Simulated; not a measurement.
## GaGeTe (layers cut from the bulk crystal): the gap up the ladder of methods

Aim: the gap of GaGeTe (layers cut from the bulk crystal) at several levels of theory on one structure, with the time that each takes.

Program: an electronic-structure code. Level of theory: density functionals, hybrids and G0W0, plane waves, PAW. Results are calculated unless marked as measured.

## Step 1: Starting point

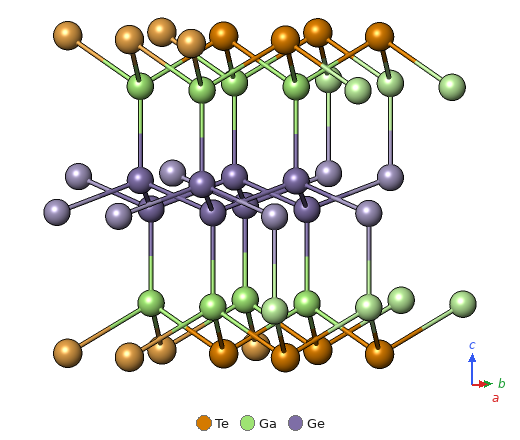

The starting structure, seen from the side, with the c axis up (tellurium orange, gallium green, germanium purple). 2×2×1 cells are drawn. Some periodic images of atoms are drawn too.

The cell holds 6 atoms: 2 Te, 2 Ga and 2 Ge. Cell: a = 4.072 Å, b = 4.072 Å, c = 39.700 Å, α = 90.0°, β = 90.0°, γ = 120.0°. It derives from GaGeTe. Vacuum lies along c.

As a file:

```cif
data_structure
_symmetry_space_group_name_H-M 'P 1'
_symmetry_Int_Tables_number 1
_cell_length_a 4.0721
_cell_length_b 4.0721
_cell_length_c 39.7000
_cell_angle_alpha 90.000
_cell_angle_beta 90.000
_cell_angle_gamma 120.000
_cell_volume 570.11
loop_
_atom_site_label
_atom_site_type_symbol
_atom_site_fract_x
_atom_site_fract_y
_atom_site_fract_z
_atom_site_occupancy
Te1 Te 0.88636 0.77273 0.39624 1
Ga2 Ga 0.21970 0.43940 0.42835 1
Ge3 Ge 0.21970 0.43940 0.48988 1
Ge4 Ge 0.55303 0.10606 0.51012 1
Ga5 Ga 0.55303 0.10606 0.57165 1
Te6 Te 0.88636 0.77273 0.60376 1
```

The structure was relaxed with PBE-D3(BJ). The runs that relaxed it are not among those shown. Spin-orbit coupling is left out unless a step names it. The Coulomb interaction is cut off across the vacuum.

The logs state that the PAW files were generated under PBE.

## Step 2: PBE on the 6×6×1 mesh

Levels along a band path and on the mesh show where this functional puts the band edges.

This step: DFT, PBE, plane waves, PAW; PAW set soft_1.

input.yaml reads:

```yaml
crystal:
  lattice:
    - [4.0721207881, 0.0, 0.0]
    - [-2.0360603941, 3.5265600498, 0.0]
    - [0.0, 0.0, 39.7]
  atoms:
    - { symbol: Te, position: [0.8863649167, 0.7727298333, 0.396238935] }
    - { symbol: Ga, position: [0.21969825, 0.4393965, 0.4283536047] }
    - { symbol: Ge, position: [0.21969825, 0.4393965, 0.4898808998] }
    - { symbol: Ge, position: [0.5530315833, 0.1060631667, 0.5101191002] }
    - { symbol: Ga, position: [0.5530315833, 0.1060631667, 0.5716463953] }
    - { symbol: Te, position: [0.8863649167, 0.7727298333, 0.603761065] }
  periodic: [true, true, false]
kpoints:
  mp_grid: { grid: [6, 6, 1] }
  band_path:
    path:
      - [0, 0, 0]
      - [0.5, 0, 0]
      - [0.3333333333333, 0.3333333333333, 0]
      - [0, 0, 0]
    npoints: 10
hamiltonian:
  xc: pbe
  pseudopotentials: { kind: paw, paw: { folder: soft_1 } }
scf:
  occupations: { method: fermi_dirac, width: 0.02 }
  n_extra_bands: 6
output:
  eigenvalues: true
  write_density: true
  write_potential: true
  elf: true
  volumetric_format: npy
```

Run with:

```
dft run input.yaml --threads 4 --pin off --max-ram 17510MiB --backend cpu --events-out ev --progress --plain --runs-dir out
```

Numbers of over 12 decimals in the logs are rounded to 6 here.

The program printed:

```text
scf.n_extra_bands = 6 over 43 filled bands (N_el = 86.0): the run solves 49 bands
Engine: dft, aarch64-unknown-linux-gnu
Pseudopotentials: kind: paw
Pseudopotential: Te, paw, valence charge 16, recommended cutoff 420 eV (normal), soft_1/Te.paw
Pseudopotential: Ga, paw, valence charge 13, recommended cutoff 420 eV (normal), soft_1/Ga.paw
Pseudopotential: Ge, paw, valence charge 14, recommended cutoff 420 eV (normal), soft_1/Ge.paw
Functional definition: PBE
  parameter kappa = 0.804
  parameter beta = 0.066725
  exchange = pbe_x(kappa = kappa, mu = beta*pi^2/3)
  correlation = pbe_c(beta = beta)
Crystal: 6 atoms, lattice volume = 570.115 Å³
Basis set: ecut = 420 eV, 11125 PW (Γ)
Bands: 49, of which v1, the nominal top of the filled ones, is band 43 counted from 1 (42 counted from 0)
Symmetry: 12 space group operations
Space group: P-3m1 (ITA 164), of the structure as read, at distance tolerance 8.3e-5 Å
k-points: 7 of 36
Non-local potential: Te, projectors of the file, l = 0: 2, l = 1: 2, l = 2: 2, l = 3: 1
Non-local potential: Ga, projectors of the file, l = 0: 2, l = 1: 2, l = 2: 3, l = 3: 1
Non-local potential: Ge, projectors of the file, l = 0: 2, l = 1: 2, l = 2: 3, l = 3: 1
PAW form: soft (Blöchl's): semilocal exchange-correlation on the pseudo side does not see the compensation charge
PAW one-centre angular grid: Te, 590 points (default); XC on 64 Gauss nodes
PAW one-centre angular grid: Ga, 590 points (default); XC on 64 Gauss nodes
PAW one-centre angular grid: Ge, 590 points (default); XC on 64 Gauss nodes
Initial density: superposition of atomic densities (neutral atoms: chi_scale 0, normalization atom)
Initial wavefunctions: pseudopotential atomic-orbital guess
Functional: x = pbe(κ = 0.804, μ = 0.219515), c = pbe(β = 0.066725)
iter 1 solved again at ethr=2.01e-3 eV; its pass at ethr=3.10e-3 eV (dr2=1.73e0 eV) is discarded
SCF iter   1: F=—  HF=-30117.757928 eV  |F-HF|=—  |Δ(HF+E_count)|=         —  Δρ=1.60e-2  dr2=1.73e0  ethr=2.01e-3  ⟨swp⟩=1.0  Hψ=2144  notcnv=0
preconditioner: auto → Resta (q_TF=auto, 1.991 Å⁻¹)  ε∞=1.8  [insulator: Δε(μ)=0.521 eV  Ē_g=11.828 eV  σ=0.020 eV  W_gap=1.00  n_scr=90 (ndim 8)  ℏωp=10.5 eV  f_vac=0.693  D(μ)=0.00/eV (n_scr^D=0)  ε∞_Penn≈1.8  vacuum switching on, ρ_ref=1.0e-2 e/Å³]
SCF iter   2: F=—  HF=-30117.616864 eV  |F-HF|=—  |Δ(HF+E_count)|=   1.41e-1  Δρ=9.12e-3  dr2=7.36e-1  ethr=2.01e-3  ⟨swp⟩=4.4  Hψ=815  notcnv=0  defer=5
SCF iter   3: F=—  HF=-30117.627903 eV  |F-HF|=—  |Δ(HF+E_count)|=   1.10e-2  Δρ=5.19e-3  dr2=6.74e-1  ethr=8.56e-4  ⟨swp⟩=4.0  Hψ=600  notcnv=0  defer=11
SCF iter   4: F=—  HF=-30117.551734 eV  |F-HF|=—  |Δ(HF+E_count)|=   7.62e-2  Δρ=1.01e-3  dr2=1.10e-2  ethr=7.84e-4  ⟨swp⟩=3.3  Hψ=493  notcnv=0  defer=10
SCF iter   5: F=—  HF=-30117.551076 eV  |F-HF|=—  |Δ(HF+E_count)|=   6.58e-4  Δρ=4.77e-4  dr2=9.74e-4  ethr=1.28e-5  ⟨swp⟩=3.7  Hψ=816  notcnv=0  defer=11
SCF iter   6: F=—  HF=-30117.551760 eV  |F-HF|=—  |Δ(HF+E_count)|=   6.84e-4  Δρ=1.21e-4  dr2=9.36e-5  ethr=1.13e-6  ⟨swp⟩=3.3  Hψ=712  notcnv=0  defer=11
SCF iter   7: F=—  HF=-30117.551834 eV  |F-HF|=—  |Δ(HF+E_count)|=   7.43e-5  Δρ=4.64e-5  dr2=1.18e-5  ethr=1.09e-7  ⟨swp⟩=2.7  Hψ=650  notcnv=0  defer=11
SCF iter   8: F=—  HF=-30117.551852 eV  |F-HF|=—  |Δ(HF+E_count)|=   1.78e-5  Δρ=1.48e-5  dr2=1.31e-6  ethr=1.37e-8  ⟨swp⟩=2.9  Hψ=620  notcnv=0  defer=11
SCF iter   9: F=—  HF=-30117.551854 eV  |F-HF|=—  |Δ(HF+E_count)|=   2.12e-6  Δρ=4.16e-6  dr2=1.08e-7  ethr=1.52e-9  ⟨swp⟩=2.7  Hψ=629  notcnv=0  defer=11
SCF iter  10: F=-30117.551854 eV  HF=-30117.551854 eV  |F-HF|=2.51e-10  |Δ(HF+E_count)|=   2.22e-8  Δρ=1.50e-6  dr2=8.44e-9  ethr=1.16e-10  ⟨swp⟩=14.3  Hψ=1321  notcnv=0
SCF 1 converged in 10 iterations: F = -30117.551854 eV  dr2 = 8.44e-9
[...]
NSCF: frozen V_eff on 31 k-points
WARN: The output density's exchange-correlation potential varies sharply where the density is thin. Do not read a vacuum level from v_tot or v_xc, or from such a field of the output density. On a cell that repeats whose density bears no net charge and no dipole along the vacuum's axis use v_es (v_loc + v_h of the components); under efield.dipole_correction with no amplitude use v_es + v_field, which holds any externa [...]
SCF converged after 10 iterations
Free energy (F): -30117.551854 eV
Harris-Foulkes:  -30117.551854 eV  (|F-HF|=2.51e-10)
Internal energy: -30117.551854 eV  (E = F + TS)
E sigma→0 (E₀):  -30117.551854 eV
Fermi energy:    -4.565513 eV
--- Per-component energies (eV) ---
  E_band       = -2054.704977
  E_kinetic    = 751.903707
  E_local      = -312379.974245  (includes V_loc(G=0)·N_el)
  E_nonlocal   = 379.887074
  E_hartree    = 155911.899260
  E_xc         = -513.269095
  E_vxc        = -443.684937  (∫ρ·V_xc dr)
  E_paw        = -17350.841253  (= ΣΔE_a)
  E_vpaw       = -2186.642260  (= ΣTr[D̂ρ^β])
  E_aug_tail   = -0.000189  (compensation charges beyond the density's cutoff)
  E_ewald      = 143082.842888
  E_smearing   = -0.000000  (= −TS)
  E_closure    = -0.000000  (closes the sum)
  Σ components = -30117.551854   (vs F -30117.551854, Δ=0.00e0)
--- Band table (eV; the first three rows and the last of 7) ---
  k-point 0: bands = [... 39 lower, -5.5442, -5.0672, -5.0672, -5.0619, -4.0901, -3.4630, -2.8406, -1.7535, ... 2 higher]
  k-point 1: bands = [... 39 lower, -6.1401, -5.9665, -5.4680, -5.1204, -3.0249, -2.6040, -2.2521, -1.6847, ... 2 higher]
  k-point 2: bands = [... 39 lower, -6.7222, -6.5999, -6.0894, -5.7698, -3.5756, -3.0832, -2.6437, -2.2405, ... 2 higher]
  k-point 6: bands = [... 39 lower, -6.9808, -6.9808, -6.8847, -6.5761, -2.8604, -2.8604, -1.6132, -1.2478, ... 2 higher]
```

Wall time 10 s (4 threads of Arm Neoverse V1, shared host); peak memory 1.2 GiB.

This step gave:

| Quantity | Value |
| --- | --- |
| filled bands | 43 |
| gap | 0.9083 eV |
| valence top at | k = (0.100, 0.000, 0.000) |
| conduction bottom at | Γ |
| least direct gap | 0.9718 eV |
| cell height | 39.7 Å |
| thickness between outer atoms | 8.239 Å |
| ionisation potential (top face) | 4.998 eV |
| electron affinity (top face) | 4.090 eV |

Over mesh and path the gap is 0.908 eV, from k = (0.100, 0.000, 0.000) to k = Γ. The least direct gap found is 0.972 eV, at k = Γ. On the 6×6×1 mesh alone the same run gives 0.972 eV, so that mesh misses an edge of PBE: 0.972 − 0.908 = +0.064 eV. The program's warnings for this run: xc potential rough in thin density.

## Step 3: PBE+SOC on the 6×6×1 mesh

This run has two-component orbitals with spin-orbit coupling.

This step: DFT, PBE with spin-orbit coupling, plane waves, PAW; PAW set soft_1.

input.yaml, as its differences from that of step 2:

```diff
@@ -24,6 +24,9 @@
   xc: pbe
-  pseudopotentials: { kind: paw, paw: { folder: soft_1 } }
+  pseudopotentials: { kind: paw_fr, paw: { folder: soft_1 } }
 scf:
   occupations: { method: fermi_dirac, width: 0.02 }
-  n_extra_bands: 6
+  n_extra_bands: 12
+magnetization:
+  noncollinear: true
+  spin_orbit: true
 output:
```

The program printed:

```text
[...]
non-collinear run that drives no moment, with spin-orbit: no starting moment large enough to seed its density (crystal.atoms[].spin), no starting occupations that ask for one, no magnetisation constraint and no magnetic field, so the semilocal B_xc is pinned to zero
Crystal: 6 atoms, lattice volume = 570.115 Å³
Basis set: ecut = 420 eV, 11125 PW (Γ)
Bands: 98, of which v1, the nominal top of the filled ones, is band 86 counted from 1 (85 counted from 0)
Symmetry: 12 space group operations + 12 with time reversal
[...]
k-points: 7 of 36
Projection manifold: j_resolved (fully-relativistic pseudo-atomic orbitals)
[...]
SCF iter   1: F=—  HF=-30123.533300 eV  |F-HF|=—  |Δ(HF+E_count)|=         —  Δρ=1.59e-2  dr2=1.73e0  dr2_m=0.00e0 (ungated)  ethr=1.99e-3  |M|=0.00e0 ∫|m|=0.00e0 μB  |m|>n=0.0e0 m-floor=0.0e0 τ_xc=0.0e0  β_m=0.30  ⟨swp⟩=1.3  Hψ=2432  notcnv=0
[...]
site 2: m = (+0.0000, +0.0000, +0.0000) μB, |m| = 0.0000 μB  (R = 1.01 Å)
  site 3: m = (+0.0000, +0.0000, +0.0000) μB, |m| = 0.0000 μB  (R = 1.01 Å)
  site 4: m = (+0.0000, +0.0000, +0.0000) μB, |m| = 0.0000 μB  (R = 1.01 Å)
  site 5: m = (+0.0000, +0.0000, +0.0000) μB, |m| = 0.0000 μB  (R = 1.10 Å)
Free energy (F): -30123.329953 eV
[...]
Internal energy: -30123.329953 eV  (E = F + TS)
E sigma→0 (E₀):  -30123.329953 eV
Fermi energy:    -4.482647 eV
[...]
--- Band table (eV; the first three rows and the last of 7) ---
  k-point 0: bands = [... 82 lower, -4.9033, -4.9033, -4.9003, -4.9003, -4.0774, -4.0774, -3.4450, -3.4450, ... 8 higher]
  k-point 1: bands = [... 82 lower, -5.4802, -5.4802, -5.0623, -5.0623, -3.0194, -3.0194, -2.6027, -2.6027, ... 8 higher]
  k-point 2: bands = [... 82 lower, -6.1145, -6.1145, -5.7009, -5.7009, -3.5721, -3.5721, -3.0737, -3.0737, ... 8 higher]
  k-point 6: bands = [... 82 lower, -6.8583, -6.8583, -6.5418, -6.5418, -2.9250, -2.9250, -2.7927, -2.7927, ... 8 higher]
  ° read free of the cell's end (the report's vacuum.weakly_bound_levels)
[key lines of the parts left out:]
SCF converged after 9 iterations
Magnetization: |M| = 0.0000 μB,  M = (+0.0000, +0.0000, +0.0000) μB
```

Run time: 2.8 min. Hardware: 4 threads; peak memory 3.9 GiB; 11 min of CPU time.

This step gave:

- filled bands: 86
- gap: 0.8095 eV
- valence top at: k = (0.050, 0.000, 0.000)
- conduction bottom at: Γ
- least direct gap: 0.8229 eV
- cell height: 39.7 Å
- thickness between outer atoms: 8.239 Å
- ionisation potential (top face): 4.887 eV
- electron affinity (top face): 4.077 eV

Over mesh and path the gap is 0.810 eV, from k = (0.050, 0.000, 0.000) to k = Γ. The least direct gap found is 0.823 eV, at k = Γ. On the 6×6×1 mesh alone the same run gives 0.823 eV, so that mesh misses an edge of PBE+SOC: 0.823 − 0.810 = +0.013 eV. PBE+SOC against PBE: 0.810 − 0.908 = −0.098 eV. Mesh, set of files and cutoff are the same, but the valence top lies at another k point, so this need not be the shift of one pair of states. The program's warnings for this run: xc potential rough in thin density.

## Step 4: r2SCAN on the 6×6×1 mesh

r2SCAN is a meta-GGA: it depends on the kinetic-energy density as well as on the density and its gradient.

This step: DFT, r2SCAN, plane waves, PAW; PAW set soft_1.

input.yaml, the sections that differ from step 3:

```yaml
kpoints:
  mp_grid: { grid: [6, 6, 1] }
  band_path:
    path:
      - [0.0, 0.0, 0.0]
      - [0.5, 0.0, 0.0]
      - [0.3333333333, 0.3333333333, 0.0]
      - [0.1, 0.0, 0.0]
    npoints: 1
hamiltonian:
  xc: r2scan
  pseudopotentials: { kind: paw, paw: { folder: soft_1 } }
scf:
  occupations: { method: fixed }
  n_extra_bands: 6
# crystal, output: as in step 3
# magnetization: removed
```

The program printed:

```text
[...]
Crystal: 6 atoms, lattice volume = 570.115 Å³
Basis set: ecut = 500 eV, 14563 PW (Γ), exchange–correlation on 120×120×1200 points (64 copies of the dense FFT grid, shifted against one another)
Bands: 49, of which v1, the nominal top of the filled ones, is band 43 counted from 1 (42 counted from 0)
Symmetry: 12 space group operations
[...]
k-points: 7 of 36
[...]
k-point 1: bands = [... 39 lower, -6.4316, -6.2563, -5.7234, -5.3433, -2.9292, -2.5433, -2.1510, -1.5139 (-1.5139°), ... 2 higher]
  k-point 2: bands = [... 39 lower, -7.0175, -6.9158, -6.3752, -6.0256, -3.5075, -3.0411, -2.5561, -2.1528, ... 2 higher]
  k-point 6: bands = [... 39 lower, -7.2891, -7.2891, -7.2019, -6.8908, -2.8026, -2.8026, -1.5366, -1.1382, ... 2 higher]
  ° read free of the cell's end (the report's vacuum.weakly_bound_levels)
[key lines of the parts left out:]
SCF converged after 10 iterations
Free energy (F): -30177.882033 eV
Fermi energy:    -5.244908 eV
```

Run time: 18 s. Hardware: 4 threads; peak memory 2.2 GiB.

This step gave:

```
gap                             : 1.212 eV
valence top at                  : k = (0.100, 0.000, 0.000)
conduction bottom at            : Γ
least direct gap                : 1.247 eV
ionisation potential (top face) : 5.209 eV
electron affinity (top face)    : 3.998 eV
```

Over mesh and listed points the gap is 1.212 eV, from k = (0.100, 0.000, 0.000) to k = Γ. The least direct gap found is 1.247 eV, at k = Γ. On the 6×6×1 mesh alone the same run gives 1.247 eV, so that mesh misses an edge of r2SCAN: 1.247 − 1.212 = +0.035 eV. r2SCAN against PBE: 1.212 − 0.908 = +0.304 eV. The runs also differ in plane-wave cutoff (420 eV and 500 eV), so how much of this comes from the functional alone is not known. The program's warnings for this run: xc potential rough in thin density.

## Step 5: HSE06 on the 3×3×1 mesh

HSE06 mixes in a quarter of exact exchange at short range.

This step: DFT, HSE06, plane waves, PAW; PAW set soft_1.

input.yaml, as its differences from that of step 4:

```diff
@@ -14,3 +14,3 @@
 kpoints:
-  mp_grid: { grid: [6, 6, 1] }
+  mp_grid: { grid: [3, 3, 1] }
   band_path:
@@ -23,3 +23,3 @@
 hamiltonian:
-  xc: r2scan
+  xc: hse06
   pseudopotentials: { kind: paw, paw: { folder: soft_1 } }
@@ -28,7 +28,4 @@
   n_extra_bands: 6
+  convergence: { dr2_threshold: 1.0e-10 }
 output:
   eigenvalues: true
-  write_density: true
-  write_potential: true
-  elf: true
-  volumetric_format: npy
```

The program printed:

```text
[...]
davidson cushion auto → on  (no smearing: the cushion is to keep the highest requested band from converging to the state above it; pin scf.eigensolver.cushion to override)
Crystal: 6 atoms, lattice volume = 570.115 Å³
Basis set: ecut = 420 eV, 11125 PW (Γ)
Bands: 49, of which v1, the nominal top of the filled ones, is band 43 counted from 1 (42 counted from 0)
Symmetry: 12 space group operations
[...]
k-points: 3 of 9
[...]
Internal energy: -30128.558283 eV  (E = F + TS)
E sigma→0 (E₀):  -30128.558283 eV
Fermi energy:    -5.392069 eV
[...]
--- Band table (eV) ---
  k-point 0: bands = [... 39 lower, -6.0451, -5.5110, -5.5110, -5.3921, -3.7205, -3.0739, -2.4569, -1.4284, ... 2 higher]
  k-point 1: bands = [... 39 lower, -7.2623, -7.1833, -6.6111, -6.2081, -3.2918, -2.8244, -2.3582, -1.9579, ... 2 higher]
  k-point 2: bands = [... 39 lower, -7.5423, -7.5423, -7.4804, -7.1427, -2.5944, -2.5944, -1.3648, -0.8771, ... 2 higher]
  the weakly bound empty levels are not read free of the cell's end (exact_exchange)
[key lines of the parts left out:]
Free energy (F): -30128.558283 eV
```

Wall time 2.2 min (4 threads); peak memory 4.9 GiB.

Numbers from this step:

```yaml
gap: 1.641 eV
valence_top_at: k = (0.100, 0.000, 0.000)
conduction_bottom_at: Γ
least_direct_gap: 1.672 eV
ionisation_potential_top_face: 5.361 eV
electron_affinity_top_face: 3.720 eV
exact_exchange_fraction: 0.25
```

Over mesh and listed points the gap is 1.641 eV, from k = (0.100, 0.000, 0.000) to k = Γ. The least direct gap found is 1.672 eV, at k = Γ. On the 3×3×1 mesh alone the same run gives 1.672 eV, so that mesh misses an edge of HSE06: 1.672 − 1.641 = +0.031 eV. HSE06 against PBE: 1.641 − 0.908 = +0.733 eV. The runs also differ in mesh (6×6×1 and 3×3×1), so how much of this comes from the functional alone is not known.

## Step 6: PBE0 on the 3×3×1 mesh

PBE0 mixes in a quarter of exact exchange at all distances.

This step: DFT, PBE0, plane waves, PAW; PAW set soft_1.

input.yaml, as its differences from that of step 5:

```diff
@@ -23,3 +23,3 @@
 hamiltonian:
-  xc: hse06
+  xc: pbe0
   pseudopotentials: { kind: paw, paw: { folder: soft_1 } }
@@ -28,4 +28,7 @@
   n_extra_bands: 6
-  convergence: { dr2_threshold: 1.0e-10 }
 output:
   eigenvalues: true
+  write_density: true
+  write_potential: true
+  elf: true
+  volumetric_format: npy
```

The program printed:

```text
[...]
Crystal: 6 atoms, lattice volume = 570.115 Å³
Basis set: ecut = 420 eV, 11125 PW (Γ)
Bands: 49, of which v1, the nominal top of the filled ones, is band 43 counted from 1 (42 counted from 0)
Symmetry: 12 space group operations
[...]
k-points: 3 of 9
[...]
SCF iter   8: F=-30116.760396 eV  HF=-30116.760401 eV  |F-HF|=5.01e-6  |Δ(HF+E_count)|=   3.55e-5  Δρ=3.24e-5  dr2=7.42e-6  ethr=2.49e-7  ⟨swp⟩=4.3  Hψ=450  notcnv=0
[...]
Internal energy: -30126.932383 eV  (E = F + TS)
E sigma→0 (E₀):  -30126.932383 eV
Fermi energy:    -5.703659 eV
[...]
--- Band table (eV) ---
  k-point 0: bands = [... 39 lower, -6.4040, -5.8586, -5.8586, -5.7037, -3.3823, -2.7399, -2.1054, -1.0716, ... 2 higher]
  k-point 1: bands = [... 39 lower, -7.6287, -7.5543, -6.9684, -6.5441, -2.9647, -2.4827, -2.0095, -1.6086, ... 2 higher]
  k-point 2: bands = [... 39 lower, -7.9029, -7.9029, -7.8565, -7.5040, -2.2585, -2.2585, -1.0188, -0.5151, ... 2 higher]
  the weakly bound empty levels are not read free of the cell's end (exact_exchange)
[key lines of the parts left out:]
Free energy (F): -30126.932383 eV
```

Run time: 2.2 min. Hardware: 4 threads; peak memory 4.9 GiB; 8.1 min of CPU time.

This step gave:

```
gap                             : 2.278 eV
valence top at                  : k = (0.100, 0.000, 0.000)
conduction bottom at            : Γ
least direct gap                : 2.321 eV
ionisation potential (top face) : 5.660 eV
electron affinity (top face)    : 3.382 eV
exact-exchange fraction         : 0.25
```

Over mesh and listed points the gap is 2.278 eV, from k = (0.100, 0.000, 0.000) to k = Γ. The least direct gap found is 2.321 eV, at k = Γ. On the 3×3×1 mesh alone the same run gives 2.321 eV, so that mesh misses an edge of PBE0: 2.321 − 2.278 = +0.043 eV. PBE0 against HSE06: 2.278 − 1.641 = +0.637 eV, with the same mesh, files and cutoff, and both edges at the same k points. The program's warnings for this run: xc potential rough in thin density.

(Continued in part 2 of 2.)

[Paths, hosts, dates, memory and timing lines, banners, echoed tables and standing remarks are left out of the program output.]

[Logs are printed without paths, hosts, clocks, repeated set-up lines and the standing remarks that a program may print on its own settings, such as how far it seeks lower states.]

[Runs of the session that timed out or met a known fault of the program may be left out.]

[Cells called generated may have been cut or substituted from an entry of the Crystallography Open Database or the Materials Project.]

[Hosts, paths, dates, database ids (printed as entryN), source tags and the programs' standing remarks are cut or masked in the printed files.]
